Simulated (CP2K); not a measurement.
# CClF3 (SMILES FC(F)(F)Cl) at PM3

What is the energy change on altering one bond length of CClF3 at PM3? 

The calculation is run with CP2K 2026.2.

4 further runs of the same task are left out: 4 that didn't finish.

**Experimental background.**

From NIST CCCBDB, for the gas: dipole moment 0.5 D.

The runs below are set against these values where they give the same quantity.

## 1. The structure to begin with

The species is CClF3 (5 atoms), meant as a singlet with charge 0. SMILES: `FC(F)(F)Cl`. Geometry: relaxed at PBE0-D4/def2-TZVP.

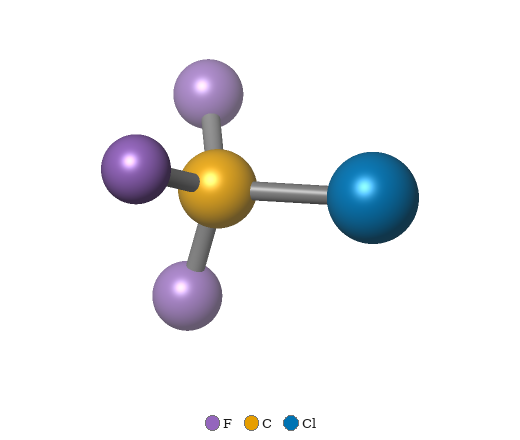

The structure, seen from a chosen angle (fluorine purple, carbon amber, chlorine blue).

## 2. A single-point energy at PM3

gas.inp reads:

```
&FORCE_EVAL
 METHOD QS
 &DFT
  &QS
   METHOD PM3
   EPS_DEFAULT 1.0E-10
   &SE
    &COULOMB
     CUTOFF [angstrom] 50
     RC_RANGE [angstrom] 0
    &END COULOMB
    &EXCHANGE
     CUTOFF [angstrom] 50
     RC_RANGE [angstrom] 0
    &END EXCHANGE
   &END SE
  &END QS
  &POISSON
   PERIODIC NONE
   POISSON_SOLVER ANALYTIC
  &END POISSON
  &SCF
   SCF_GUESS ATOMIC
   EPS_SCF 1.0E-06
   MAX_SCF 100
   &DIAGONALIZATION
    ALGORITHM STANDARD
   &END DIAGONALIZATION
   &MIXING
    METHOD DIRECT_P_MIXING
    ALPHA 0.4
   &END MIXING
  &END SCF
  &PRINT
   &MOMENTS
    PERIODIC F
    REFERENCE COM
    MAX_MOMENT 1
   &END MOMENTS
   &MO ON
    ENERGIES T
    OCCUPATION_NUMBERS T
    NDIGITS 6
    &EACH
     QS_SCF 0
    &END EACH
    ADD_LAST NUMERIC
   &END MO
   &HIRSHFELD OFF
   &END HIRSHFELD
  &END PRINT
 &END DFT
 &SUBSYS
  &CELL
   ABC 12.1 12.5 12.1
   PERIODIC NONE
  &END CELL
  &COORD
   F      0.213700     0.019100     1.326100
   C     -0.002200    -0.082500     0.026100
   F     -1.249600    -0.474600    -0.167100
   F      0.811700    -0.999000    -0.468500
   Cl     0.276300     1.463300    -0.758000
  &END COORD
  &TOPOLOGY
   &CENTER_COORDINATES
   &END CENTER_COORDINATES
  &END TOPOLOGY
 &END SUBSYS
&END FORCE_EVAL

&GLOBAL
 PROJECT gas
 RUN_TYPE ENERGY
 PRINT_LEVEL MEDIUM
&END GLOBAL
```

Started as:

```console
$ OMP_NUM_THREADS=1 cp2k.psmp -i gas.inp -o gas.out
```

The log of the run:

```text
CP2K| version string:                                       CP2K version 2026.2
[...]
 GLOBAL| Method name                                                        CP2K
[...]
 GLOBAL| Run type                                                         ENERGY
[...]
                             - Atoms:                                          5
[...]
                             - Spherical basis functions:                     20
[...]
 Number of electrons:                                                         32
[...]
     1 P_Mix/Diag. 0.40E+00    0.0     0.55103747       -60.7226438748 -6.07E+01
[...]
    16 DIIS/Diag.  0.14E-06    0.0     0.00000023       -64.5786337038 -5.78E-12
  *** SCF run converged in    16 steps ***
  Core-core repulsion energy [eV]:                           2465.98107551605062
  Core Hamiltonian energy [eV]:                             -2959.35197638611271
  Two-electron integral energy [eV]:                        -2527.80617955166190
  Electronic energy [eV]:                                   -4223.25506616194343
  Total energy [eV]:                                        -1757.27399064589304
  Atomic reference energy [eV]:                              1750.10143206117937
  Heat of formation [kcal/mol]:                              -165.40314342474764
[...]
 SE_DIPOLE| Moment [Debye]         -0.11153015      -0.61774843       0.31320826
 SE_DIPOLE| Derivative [a.u.]       0.00000000       0.00000000       0.00000000
 ENERGY| Total FORCE_EVAL ( QS ) energy [hartree]            -64.578633703794395
[...]
```

Run time: 0.22 s. Hardware: 1 thread of Arm Neoverse V2, shared host.

## 3. The distorted shape at the same level

molecule.inp reads:

```
&GLOBAL
  PROJECT_NAME molecule
  RUN_TYPE ENERGY
  PRINT_LEVEL MEDIUM
&END

&FORCE_EVAL
  METHOD Quickstep
  &DFT
    CHARGE 0
    MULTIPLICITY 1
    &QS
      METHOD PM3
      EPS_DEFAULT 1.0E-10
      &SE
        &COULOMB
          CUTOFF [angstrom] 50
          RC_RANGE [angstrom] 0
        &END
        &EXCHANGE
          CUTOFF [angstrom] 50
          RC_RANGE [angstrom] 0
        &END
      &END
    &END
    &POISSON
      PERIODIC NONE
      POISSON_SOLVER ANALYTIC
    &END
    &SCF
      SCF_GUESS ATOMIC
      EPS_SCF 1.0E-06
      MAX_SCF 100
      &DIAGONALIZATION
        ALGORITHM STANDARD
      &END
      &MIXING
        METHOD DIRECT_P_MIXING
        ALPHA 0.4
      &END
    &END
    &PRINT
      &MOMENTS
        PERIODIC F
        REFERENCE COM
        MAX_MOMENT 1
      &END
      &MO ON
        ENERGIES T
        OCCUPATION_NUMBERS T
        NDIGITS 6
        &EACH
          QS_SCF 0
        &END
        ADD_LAST NUMERIC
      &END
      &HIRSHFELD OFF
      &END
    &END
  &END
  &SUBSYS
    &CELL
      ABC [angstrom] 12.1 13.7 12.7
      PERIODIC NONE
    &END
    &COORD
      F     -0.009092    -1.217498     1.953359
      C     -0.224992    -1.319098     0.653359
      F     -1.472392    -1.711198     0.460159
      F      0.588908    -2.235598     0.158759
      Cl     0.276300     1.463300    -0.758000
    &END
    &TOPOLOGY
      &CENTER_COORDINATES
      &END
    &END
  &END
&END
```

Started as:

```console
$ OMP_NUM_THREADS=1 cp2k.psmp -i molecule.inp > molecule.out 2>&1
```

The log of the run:

```text
CP2K| version string:                                       CP2K version 2026.2
[...]
 GLOBAL| Method name                                                        CP2K
[...]
 GLOBAL| Run type                                                         ENERGY
[...]
                             - Atoms:                                          5
[...]
                             - Spherical basis functions:                     20
[...]
 Number of electrons:                                                         32
[...]
     1 P_Mix/Diag. 0.40E+00    0.0     0.69684051       -60.8902494217 -6.09E+01
[...]
    17 DIIS/Diag.  0.86E-07    0.0     0.00000025       -64.4197783589 -6.89E-12
  *** SCF run converged in    17 steps ***
  Core-core repulsion energy [eV]:                           2155.62326563441729
  Core Hamiltonian energy [eV]:                             -2948.39955182647873
  Two-electron integral energy [eV]:                        -1920.35006137346340
  Electronic energy [eV]:                                   -3908.57458251321032
  Total energy [eV]:                                        -1752.95131687879302
  Atomic reference energy [eV]:                              1750.10143206117937
  Heat of formation [kcal/mol]:                               -65.71991035895748
[...]
 SE_DIPOLE| Moment [Debye]          0.13730160       0.76300281      -0.38719911
 SE_DIPOLE| Derivative [a.u.]       0.00000000       0.00000000       0.00000000
 ENERGY| Total FORCE_EVAL ( QS ) energy [hartree]            -64.419778358917895
[...]
```

Wall time 0.2 s (1 thread of Arm Neoverse V2, shared host).

## 4. Summary of results

At PM3:

```
                                                          quantity            value
                                         first shape: total energy     -64.57863 Eh
                                        first shape: dipole moment           0.70 D
                                          first shape: HOMO energy        -11.88 eV
                                    first shape: heat of formation  -165.4 kcal/mol
                                     distorted shape: total energy     -64.41978 Eh
                                    distorted shape: dipole moment           0.87 D
                                      distorted shape: HOMO energy         -9.95 eV
                                distorted shape: heat of formation   -65.7 kcal/mol
energy change with the C2–Cl5 bond stretched from 1.756 to 3.160 Å         4.323 eV
```

One bond (distorted shape) is far stretched, which a spin-restricted single reference describes badly. With the C2–Cl5 bond stretched from 1.756 to 3.160 Å the energy rises by 4.32 eV (417 kJ/mol). The first shape isn't relaxed at this level, so the change isn't measured from a minimum. A restricted reference can't describe the breaking bond well at this length. The measured dipole moment is 0.50 D (NIST CCCBDB); the computed value is 0.20 D (40 %) too high.
